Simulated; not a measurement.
# The substitutional impurity Te_O in SnO2 (P4_2/mnm) at charge +1

How does the lattice of SnO2 (P4_2/mnm) respond to Te_O at charge +1, and which states lie at the filling edge? The model is a cell of 72 host atoms with 1 O taken out and 1 Te put in.

Program: an electronic-structure code. Level of theory: plane-wave PAW DFT, r2SCAN; relaxation and single points of a defect supercell at fixed charge in a uniform background. Results are calculated unless marked as measured.

**1. The structure**

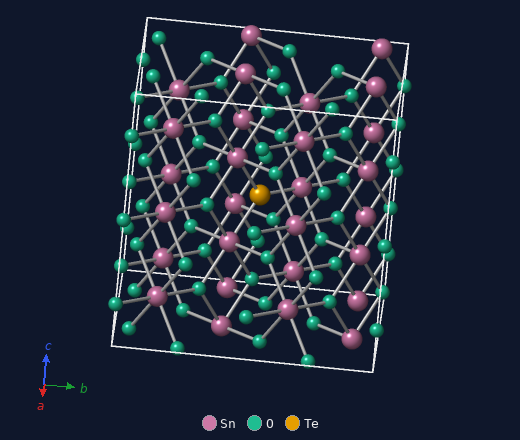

The cell as given, slightly off an axis (tin pink, oxygen teal, tellurium orange). Bonds to atoms that aren't drawn are left out. Some periodic images of atoms are drawn too.

The cell holds 72 atoms: 24 Sn, 47 O and 1 Te. Cell: a = 9.516 Å, b = 9.516 Å, c = 9.602 Å, α = 90.0°, β = 90.0°, γ = 90.0°. It derives from SnO2 (space group P4_2/mnm). Nearest the centre at fractional (0.403, 0.597, 0.500): Te28 at 0.00 Å, Sn25 at 2.06 Å, Sn62 at 2.07 Å, Sn68 at 2.07 Å, O45 at 2.61 Å, O65 at 2.92 Å, O71 at 2.92 Å, O30 at 2.92 Å. The cell carries charge +1.

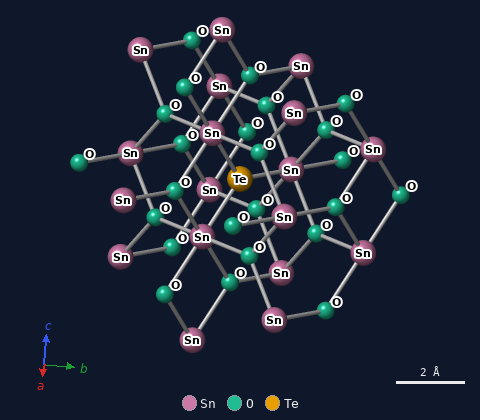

The atoms within 5 Å of the centre.

Screening for the image-charge correction: ε∞ = (4.60, 4.60, 4.91), ε0 = (13.48, 13.48, 10.42), from a response run on this crystal (DFPT, PBEsol) at that run's own cell.

The cell's shortest repeat is 9.5 Å.

Spin is on, and the cell's moment is fixed at 1 μB.

**2. Relaxing the atoms, r2SCAN**

Each atom starts 0.05 Å or so off its site in a random direction: a symmetric start keeps its symmetry, and would miss off-centre moves and Jahn–Teller distortions. Forces are taken at one point at (¼, ¼, ¼). The cell holds 1 electron fewer than the neutral one, with a uniform background that keeps it neutral on the whole. The electron count is odd, so at least one spin is unpaired; this run locks the moment at 1 μB.

qp1_M1.relax/input.yaml

```yaml
crystal:
  lattice:
    - [9.51550307, 0.0, 0.0]
    - [0.0, 9.51550307, 0.0]
    - [0.0, 0.0, 9.60204439]
  atoms:
    - { symbol: Sn, position: [0.25, 0.25, 0.16666667] }
    - { symbol: Sn, position: [0.0, 0.0, 0.0] }
    - { symbol: O, position: [0.09702862, 0.40297138, 0.16666667] }
    - { symbol: O, position: [0.40297138, 0.09702862, 0.16666667] }
    - { symbol: O, position: [0.15297138, 0.15297138, 0.0] }
    - { symbol: O, position: [0.34702862, 0.34702862, 0.0] }
    - { symbol: Sn, position: [0.25, 0.25, 0.5] }
    - { symbol: Sn, position: [0.0, 0.0, 0.33333333] }
    - { symbol: O, position: [0.09702862, 0.40297138, 0.5] }
    - { symbol: O, position: [0.40297138, 0.09702862, 0.5] }
    - { symbol: O, position: [0.15297138, 0.15297138, 0.33333333] }
    - { symbol: O, position: [0.34702862, 0.34702862, 0.33333333] }
    - { symbol: Sn, position: [0.25, 0.25, 0.83333333] }
    - { symbol: Sn, position: [0.0, 0.0, 0.66666667] }
    - { symbol: O, position: [0.09702862, 0.40297138, 0.83333333] }
    - { symbol: O, position: [0.40297138, 0.09702862, 0.83333333] }
    - { symbol: O, position: [0.15297138, 0.15297138, 0.66666667] }
    - { symbol: O, position: [0.34702862, 0.34702862, 0.66666667] }
    - { symbol: Sn, position: [0.25, 0.75, 0.16666667] }
    - { symbol: Sn, position: [0.0, 0.5, 0.0] }
    - { symbol: O, position: [0.09702862, 0.90297138, 0.16666667] }
    - { symbol: O, position: [0.40297138, 0.59702862, 0.16666667] }
    - { symbol: O, position: [0.15297138, 0.65297138, 0.0] }
    - { symbol: O, position: [0.34702862, 0.84702862, 0.0] }
    - { symbol: Sn, position: [0.25, 0.75, 0.5] }
    - { symbol: Sn, position: [0.0, 0.5, 0.33333333] }
    - { symbol: O, position: [0.09702862, 0.90297138, 0.5] }
    - { symbol: Te, position: [0.40297138, 0.59702862, 0.5] }
    - { symbol: O, position: [0.15297138, 0.65297138, 0.33333333] }
    - { symbol: O, position: [0.34702862, 0.84702862, 0.33333333] }
    - { symbol: Sn, position: [0.25, 0.75, 0.83333333] }
    - { symbol: Sn, position: [0.0, 0.5, 0.66666667] }
    - { symbol: O, position: [0.09702862, 0.90297138, 0.83333333] }
    - { symbol: O, position: [0.40297138, 0.59702862, 0.83333333] }
    - { symbol: O, position: [0.15297138, 0.65297138, 0.66666667] }
    - { symbol: O, position: [0.34702862, 0.84702862, 0.66666667] }
    - { symbol: Sn, position: [0.75, 0.25, 0.16666667] }
    - { symbol: Sn, position: [0.5, 0.0, 0.0] }
    - { symbol: O, position: [0.59702862, 0.40297138, 0.16666667] }
    - { symbol: O, position: [0.90297138, 0.09702862, 0.16666667] }
    - { symbol: O, position: [0.65297138, 0.15297138, 0.0] }
    - { symbol: O, position: [0.84702862, 0.34702862, 0.0] }
    - { symbol: Sn, position: [0.75, 0.25, 0.5] }
    - { symbol: Sn, position: [0.5, 0.0, 0.33333333] }
    - { symbol: O, position: [0.59702862, 0.40297138, 0.5] }
    - { symbol: O, position: [0.90297138, 0.09702862, 0.5] }
    - { symbol: O, position: [0.65297138, 0.15297138, 0.33333333] }
    - { symbol: O, position: [0.84702862, 0.34702862, 0.33333333] }
    - { symbol: Sn, position: [0.75, 0.25, 0.83333333] }
    - { symbol: Sn, position: [0.5, 0.0, 0.66666667] }
    - { symbol: O, position: [0.59702862, 0.40297138, 0.83333333] }
    - { symbol: O, position: [0.90297138, 0.09702862, 0.83333333] }
    - { symbol: O, position: [0.65297138, 0.15297138, 0.66666667] }
    - { symbol: O, position: [0.84702862, 0.34702862, 0.66666667] }
    - { symbol: Sn, position: [0.75, 0.75, 0.16666667] }
    - { symbol: Sn, position: [0.5, 0.5, 0.0] }
    - { symbol: O, position: [0.59702862, 0.90297138, 0.16666667] }
    - { symbol: O, position: [0.90297138, 0.59702862, 0.16666667] }
    - { symbol: O, position: [0.65297138, 0.65297138, 0.0] }
    - { symbol: O, position: [0.84702862, 0.84702862, 0.0] }
    - { symbol: Sn, position: [0.75, 0.75, 0.5] }
    - { symbol: Sn, position: [0.5, 0.5, 0.33333333] }
    - { symbol: O, position: [0.59702862, 0.90297138, 0.5] }
    - { symbol: O, position: [0.90297138, 0.59702862, 0.5] }
    - { symbol: O, position: [0.65297138, 0.65297138, 0.33333333] }
    - { symbol: O, position: [0.84702862, 0.84702862, 0.33333333] }
    - { symbol: Sn, position: [0.75, 0.75, 0.83333333] }
    - { symbol: Sn, position: [0.5, 0.5, 0.66666667] }
    - { symbol: O, position: [0.59702862, 0.90297138, 0.83333333] }
    - { symbol: O, position: [0.90297138, 0.59702862, 0.83333333] }
    - { symbol: O, position: [0.65297138, 0.65297138, 0.66666667] }
    - { symbol: O, position: [0.84702862, 0.84702862, 0.66666667] }
  host:
    repeats: [2, 2, 3]
    atoms:
      - { symbol: Sn, position: [0.5, 0.5, 0.5] }
      - { symbol: Sn, position: [0.0, 0.0, 0.0] }
      - { symbol: O, position: [0.19405723, 0.80594277, 0.5] }
      - { symbol: O, position: [0.80594277, 0.19405723, 0.5] }
      - { symbol: O, position: [0.30594277, 0.30594277, 0.0] }
      - { symbol: O, position: [0.69405723, 0.69405723, 0.0] }
total_charge: 1
basis:
  ecutwfc: 500
  xc_grid: 2
hamiltonian:
  xc: r2scan
  pseudopotentials: { kind: paw, paw: { folder: soft_1 } }
kpoints:
  mp_grid: { grid: [1, 1, 1], shift: [0.25, 0.25, 0.25] }
magnetization:
  spin_polarized: true
  initial_magnetization: 1
  spin_locking: { lock_magnetization: hard }
scf:
  occupations: { method: fixed }
  max_iter: 60
output:
  forces: true
  charged_corrections:
    epsilon: [4.6, 4.6, 4.91]
    static_epsilon: [13.48, 13.48, 10.42]
    defect_position: [0.402971, 0.597029, 0.5]
relax:
  f_tol: 0.02
  max_steps: 80
  random_displacement: { amplitude: 0.05, seed: 1167 }
checkpoint:
  write: "../qp1_M1.relax.run"
  compress: false
  write_wavefunctions: true
  write_every: 100000
```

Command:

```
$ dft run input.yaml --threads 4 --pin off --max-ram 15073MiB --backend cpu --events-out ev --progress --plain --runs-dir out
```

Numbers of over 12 decimals in the logs are rounded to 6 here.

What it wrote:

```text
[... repeated set-up lines and file paths are left out, and long positions are rounded to six places ...]
Warning: This run holds its total moment fixed (magnetization.spin_locking.lock_magnetization: hard) and mixes its density by anderson or broyden (scf.mixing.algorithm, typed or taken by auto). [...]
Engine: dft, aarch64-unknown-linux-gnu
Pseudopotentials: kind: paw
Pseudopotential: Sn, paw, valence charge 14, recommended cutoff 500 eV (meta_gga), soft_1/Sn.paw
Pseudopotential: O, paw, valence charge 6, recommended cutoff 500 eV (meta_gga), soft_1/O.paw
Pseudopotential: Te, paw, valence charge 16, recommended cutoff 500 eV (meta_gga), soft_1/Te.paw
Functional definition: r2SCAN
  parameter k0 = 0.174
  parameter k1 = 0.065
  parameter a1 = 4.9479
  exchange = r2scan_x(k0 = k0, k1 = k1, a1 = a1)
  correlation = r2scan_c
Crystal: 72 atoms, lattice volume = 869.415 Å³
Basis set: ecut = 500 eV, 22119 PW (Γ), exchange–correlation on 144×144×144 points (8 copies of the dense FFT grid, shifted against one another)
Bands: 389, of which v1, the nominal top of the filled ones, is band 317 counted from 1 (316 counted from 0)
Symmetry: 1 space group operations
k-points: 1
Non-local potential: Sn, projectors of the file, l = 0: 2, l = 1: 2, l = 2: 2, l = 3: 1
Non-local potential: O, projectors of the file, l = 0: 2, l = 1: 2, l = 2: 1
Non-local potential: Te, projectors of the file, l = 0: 2, l = 1: 2, l = 2: 2, l = 3: 1
PAW form: soft (Blöchl's): semilocal exchange-correlation on the pseudo side does not see the compensation charge
PAW frozen core: Sn, regenerated for the run's functional (the file was generated under x = pbe(κ = 0.804, μ = 0.219515), c = pbe(β = 0.066725))
PAW frozen core: O, regenerated for the run's functional (the file was generated under x = pbe(κ = 0.804, μ = 0.219515), c = pbe(β = 0.066725))
PAW frozen core: Te, regenerated for the run's functional (the file was generated under x = pbe(κ = 0.804, μ = 0.219515), c = pbe(β = 0.066725))
PAW one-centre angular grid: Sn, 590 points (default); XC on 160 Gauss nodes
PAW one-centre angular grid: O, 302 points (default); XC on 160 Gauss nodes
PAW one-centre angular grid: Te, 590 points (default); XC on 160 Gauss nodes
Initial density: superposition of atomic densities (chi_scale 0.1, normalization cell, long waves kept (reshape's long-wave potential 0.68 eV rms))
Starting moments: Σ|m| = 1 μB on 72 of 72 sites
Initial wavefunctions: pseudopotential atomic-orbital guess
Functional: x = r2scan, c = r2scan; τ floored in thin density (d = 2e-4 eV/Å³)
SCF iter   1: F=—  HF=-178655.605279 eV  |F-HF|=—  |Δ(HF+E_count)|=         —  Δρ=4.20e-2 (↑4.20e-2 ↓4.16e-2)  dr2=6.12e1  dr2_τ=1.47e0  dr2_m=6.06e-2  M=1.000 μB ∫|m|=1.060 μB  β_m=1.20  ethr=3.10e-3  ⟨swp⟩=8.0  Hψ=2706  notcnv=0  defer=136
preconditioner: auto → Resta (q_TF=auto, 2.588 Å⁻¹)  ε∞=3.2  [insulator: Δε(μ)=0.224 eV  Ē_g=20.969 eV  n_scr=250 (ndim 8)  ℏωp=31.4 eV  f_vac=0.000  ε∞_Penn≈3.2]
spin=Collinear: Resta preconditioning applied to the charge; magnetization (m = ρ↑ − ρ↓) channel mixes plain (no charge-response kernel on spin).
SCF iter   2: F=—  HF=-178649.372355 eV  |F-HF|=—  |Δ(HF+E_count)|=    6.23e0  Δρ=2.75e-2 (↑2.75e-2 ↓2.74e-2)  dr2=2.50e1  dr2_τ=1.24e-1  dr2_m=2.01e-2  M=1.000 μB ∫|m|=1.177 μB  β_m=1.20  ethr=3.10e-3  ⟨swp⟩=3.5  Hψ=1495  notcnv=0  defer=140  κ⁻¹=1.0e0(r=1)
SCF iter   3: F=—  HF=-178647.870565 eV  |F-HF|=—  |Δ(HF+E_count)|=    1.50e0  Δρ=1.42e-2 (↑1.29e-2 ↓1.42e-2)  dr2=3.55e0  dr2_τ=5.06e-2  dr2_m=8.70e-2  M=1.000 μB ∫|m|=1.254 μB  β_m=1.20  ethr=3.10e-3  ⟨swp⟩=3.0  Hψ=2142  notcnv=0  defer=140  κ⁻¹=1.2e-1(r=2)
SCF iter   4: F=—  HF=-178648.070895 eV  |F-HF|=—  |Δ(HF+E_count)|=   2.00e-1  Δρ=8.30e-3 (↑8.30e-3 ↓8.22e-3)  dr2=1.35e0  dr2_τ=2.22e-2  dr2_m=4.68e-3  M=1.000 μB ∫|m|=1.227 μB  β_m=1.20  ethr=5.61e-4  ⟨swp⟩=3.0  Hψ=1109  notcnv=0  defer=141  κ⁻¹=2.6e-2(r=3)
SCF iter   5: F=—  HF=-178648.163224 eV  |F-HF|=—  |Δ(HF+E_count)|=   9.23e-2  Δρ=4.18e-3 (↑4.18e-3 ↓4.15e-3)  dr2=3.62e-1  dr2_τ=5.92e-3  dr2_m=2.53e-3  M=1.000 μB ∫|m|=1.193 μB  β_m=1.20  ethr=2.13e-4  ⟨swp⟩=2.5  Hψ=1208  notcnv=0  defer=141  κ⁻¹=7.4e-3(r=4)
SCF iter   6: F=—  HF=-178648.229485 eV  |F-HF|=—  |Δ(HF+E_count)|=   6.63e-2  Δρ=1.36e-3 (↑1.10e-3 ↓1.36e-3)  dr2=2.89e-2  dr2_τ=7.09e-4  dr2_m=1.44e-3  M=1.000 μB ∫|m|=1.180 μB  β_m=1.20  ethr=5.73e-5  ⟨swp⟩=3.0  Hψ=1109  notcnv=0  defer=141  κ⁻¹=1.5e-3(r=5)
SCF iter   7: F=—  HF=-178648.238786 eV  |F-HF|=—  |Δ(HF+E_count)|=   9.30e-3  Δρ=7.34e-4 (↑7.03e-4 ↓7.34e-4)  dr2=1.09e-2  dr2_τ=2.28e-4  dr2_m=4.50e-5  M=1.000 μB ∫|m|=1.173 μB  β_m=1.20  ethr=4.57e-6  ⟨swp⟩=3.0  Hψ=1426  notcnv=0  defer=141  κ⁻¹=1.9e-4(r=6)
SCF iter   8: F=—  HF=-178648.242351 eV  |F-HF|=—  |Δ(HF+E_count)|=   3.56e-3  Δρ=3.45e-4 (↑3.45e-4 ↓3.45e-4)  dr2=2.26e-3  dr2_τ=5.27e-5  dr2_m=4.87e-5  M=1.000 μB ∫|m|=1.172 μB  β_m=1.20  ethr=1.72e-6  ⟨swp⟩=2.0  Hψ=1279  notcnv=0  defer=141  κ⁻¹=4.6e-5(r=7)
SCF iter   9: F=—  HF=-178648.244557 eV  |F-HF|=—  |Δ(HF+E_count)|=   2.21e-3  Δρ=1.88e-4 (↑1.88e-4 ↓1.87e-4)  dr2=5.75e-4  dr2_τ=1.35e-5  dr2_m=5.82e-6  M=1.000 μB ∫|m|=1.173 μB  β_m=1.20  ethr=3.56e-7  ⟨swp⟩=2.0  Hψ=1436  notcnv=0  defer=141  κ⁻¹=1.3e-5(r=8)
[...]
relax step  21: F+E_penalty+E_count = -178662.05565948 eV  Δ(F+E_penalty+E_count) = -3.162e-5 eV  max|allowed force component| = 4.835e-3 eV/Å  Δτ_max = 0.0012 Å  (6 SCF iters, accepted)
NSCF: frozen V_eff on 1 k-points
the band table was solved once a step of the walk had ended and its energy, with any forces and stress, was formed, with the checks that follow a solve (3355 applications of the Hamiltonian). They found nothing against the state; [...]
iter 1 solved again at ethr=3.81e-12 eV; its pass at ethr=3.10e-3 eV (dr2=2.41e-8 eV) is discarded
SCF iter   1: F=—  HF=-178662.055659 eV  |F-HF|=—  |Δ(HF+E_count)|=         —  Δρ=9.43e-7 (↑9.09e-7 ↓9.43e-7)  dr2=2.40e-8  dr2_τ=2.58e-10  dr2_m=3.81e-10  M=1.000 μB ∫|m|=1.186 μB  β_m=1.20  ethr=3.81e-12  ⟨swp⟩=2.0  Hψ=2785  notcnv=0
SCF iter   2: F=-178662.055659 eV  HF=-178662.055659 eV  |F-HF|=2.01e-9  |Δ(HF+E_count)|=   2.68e-9  Δρ=6.55e-7 (↑6.44e-7 ↓6.55e-7)  dr2=1.29e-8  dr2_τ=1.26e-10  dr2_m=2.57e-11  M=1.000 μB ∫|m|=1.186 μB  ethr=3.80e-12  ⟨swp⟩=3.0  Hψ=1708  notcnv=0
SCF 22 converged in 2 iterations: F = -178662.055659 eV  dr2 = 1.29e-8
NSCF: frozen V_eff on 1 k-points
the band table was solved once a step of the walk had ended and its energy, with any forces and stress, was formed, with the checks that follow a solve (2435 applications of the Hamiltonian). They found nothing against the state; [...]
SCF converged after 2 iterations
Stability not checked: this state was not tested for a lower state beside it, because the mixer in use, unlike msr1, does not test its closes by its own steps (another_mixer; see scf.mixing.algorithm and scf.lower_state_search)
Magnetization: 1.0000 μB (317.0000 up, 316.0000 down)
Absolute magnetization: 1.1955 μB (∫|ρ↑−ρ↓|, with the PAW one-centre terms)
Spin contamination: 0.0060 ħ² per cell (⟨S²⟩ above its minimum at these occupations)
Per-site moments (μB) at R_I (Å): [(-0.000103328, 0.846479), (3.517505669347583e-5, 0.842019), (-0.000113328, 0.847720), [... 69 left out ...]
Free energy (F): -178662.055659 eV
Harris-Foulkes:  -178662.055659 eV  (|F-HF|=2.01e-9)
Internal energy: -178662.055659 eV  (E = F + TS)
E sigma→0 (E₀):  -178662.055659 eV
Fermi energy:    10.617656 (↑ 10.617486, ↓ 10.617656) eV
--- Per-component energies (eV) ---
  E_band       = -1932.081225
  E_kinetic    = 12274.341269
  E_local      = -38735.860849  (includes V_loc(G=0)·N_el)
  E_nonlocal   = 5992.381401
  E_hartree    = 17866.966164
  E_xc         = -6198.055295
  E_vxc        = -6917.473559  (∫ρ·V_xc dr)
  E_paw        = -118052.620498  (= ΣΔE_a)
  E_vpaw       = -10711.861404  (= ΣTr[D̂ρ^β])
  E_aug_tail   = 0.015039  (compensation charges beyond the density's cutoff)
  E_vtau       = 432.444414  (kinetic-family band-sum trace: ∫τ·v_τ [+ j·A + Jᵃ·Aᵃ] dr)
  E_ewald      = -51825.654240
  E_core_change = 16.431349  (= ΣΔE_core)
  E_smearing   = -0.000000  (= −TS)
  E_closure    = -0.000000  (closes the sum)
  E_deformation_potential = 18.070604  (in the stress; not in F)
  Σ components = -178662.055659   (vs F -178662.055659, Δ=0.00e0)
--- Forces (eV/Å), atoms counted from 1 ---
  atom   1  Sn     0.00030739     0.00026086     0.00026028
  atom   2  Sn     0.00051848     0.00010145    -0.00010240
  [... 22 atoms left out ...]
  atom  25  Sn    -0.00082752    -0.00103253     0.00111683
  [... 2 atoms left out ...]
  atom  28  Te     0.00006517     0.00480732    -0.00170789
  atom  29  O      0.00031596     0.00006555     0.00222065
  [... 5 atoms left out ...]
  atom  35  O     -0.00090074     0.00122836     0.00096074
  atom  36  O      0.00022074    -0.00018592    -0.00013649
  [... 8 atoms left out ...]
  atom  45  O      0.00098175    -0.00043045    -0.00076477
  [... 16 atoms left out ...]
  atom  62  Sn    -0.00047523    -0.00051246     0.00131658
  [... 2 atoms left out ...]
  atom  65  O      0.00052505     0.00002405    -0.00007851
  [... 2 atoms left out ...]
  atom  68  Sn    -0.00225968     0.00029863    -0.00121921
  [... 2 atoms left out ...]
  atom  71  O      0.00147320     0.00097797    -0.00023802
  [... 1 atom left out ...]
  max |Σ_I F_I| component: 2.35e-3 eV/Å
--- Charged-cell corrections in eV (Makov–Payne, q = +1.000 e, ε = [13.480, 13.480, 10.420]) ---
  F (periodic)     = -178662.055659  (uncorrected; the corrections below are reported, never added to it)
  E_corr1          = +0.171879  (monopole, q²α_M/2ε̄L, of the cell on which ε is isotropic)
  F Makov-Payne    = -178661.883780  (F + E_corr1; no measured alignment; for a localised charge, not one spread in a band: unchecked)
  no potential alignment in this run, which stands beside a crystal: run the host's input off dft write-host-input, and read the two finished runs by dft place-levels (neither reads a slab, a wire or a sheet, whose cell leaves a vacuum)
--- Band table (eV) ---
  k-point 0 ↑: bands = ["-26.8500", "-26.8183", "-26.7817", "-26.6882", [... 381 left out ...] "21.1362", "21.1601", "21.2487", "21.2590"]
  k-point 0 ↓: bands = ["-26.7432", "-26.7292", "-26.7020", "-26.6300", [... 381 left out ...] "21.1540", "21.1790", "21.2690", "21.2833"]
--- Relaxed structure (21 steps of the walk, 19 accepted, 0 SCFs on fresh bases) ---
  F+E_penalty+E_count = -178662.05565948 eV   max|allowed force component| = 4.835e-3 eV/Å
  atoms:
    - { symbol: Sn, position: [0.250752, 0.243890, 0.165618] }
    - { symbol: Sn, position: [0.002308, -0.005456, -0.000452] }
    [... 22 atoms left out ...]
    - { symbol: Sn, position: [0.280527, 0.868927, 0.499309] }
    [... 2 atoms left out ...]
    - { symbol: Te, position: [0.319537, 0.596940, 0.503981] }
    - { symbol: O, position: [0.140809, 0.659158, 0.323651] }
    [... 5 atoms left out ...]
    - { symbol: O, position: [0.149257, 0.652086, 0.672948] }
    - { symbol: O, position: [0.353405, 0.866920, 0.692631] }
    [... 8 atoms left out ...]
    - { symbol: O, position: [0.602257, 0.404657, 0.500140] }
    [... 16 atoms left out ...]
    - { symbol: Sn, position: [0.508126, 0.487893, 0.324070] }
    [... 2 atoms left out ...]
    - { symbol: O, position: [0.651701, 0.651214, 0.333126] }
    [... 2 atoms left out ...]
    - { symbol: Sn, position: [0.509660, 0.491297, 0.677362] }
    [... 2 atoms left out ...]
    - { symbol: O, position: [0.655277, 0.651509, 0.668893] }
    [... 1 atom left out ...]
```

Run time: 23 min. Hardware: 4 threads of Arm Neoverse V1, shared host; peak memory 5 GiB.

[end of part 1 of 2]

[Logs are printed without paths, hosts, clocks, repeated set-up lines and the standing remarks that a program may print on its own settings, such as how far it seeks lower states.]

[Hosts, paths, dates, database ids (printed as entryN), source tags and the programs' standing remarks are cut or masked in the printed files.]

[A defect's name tells the site on which it was built; relaxed atoms can leave that site.]

[For some hosts the program warned that the k-mesh of the response run may be too coarse for force constants and the static dielectric constant; such warnings are not shown here.]
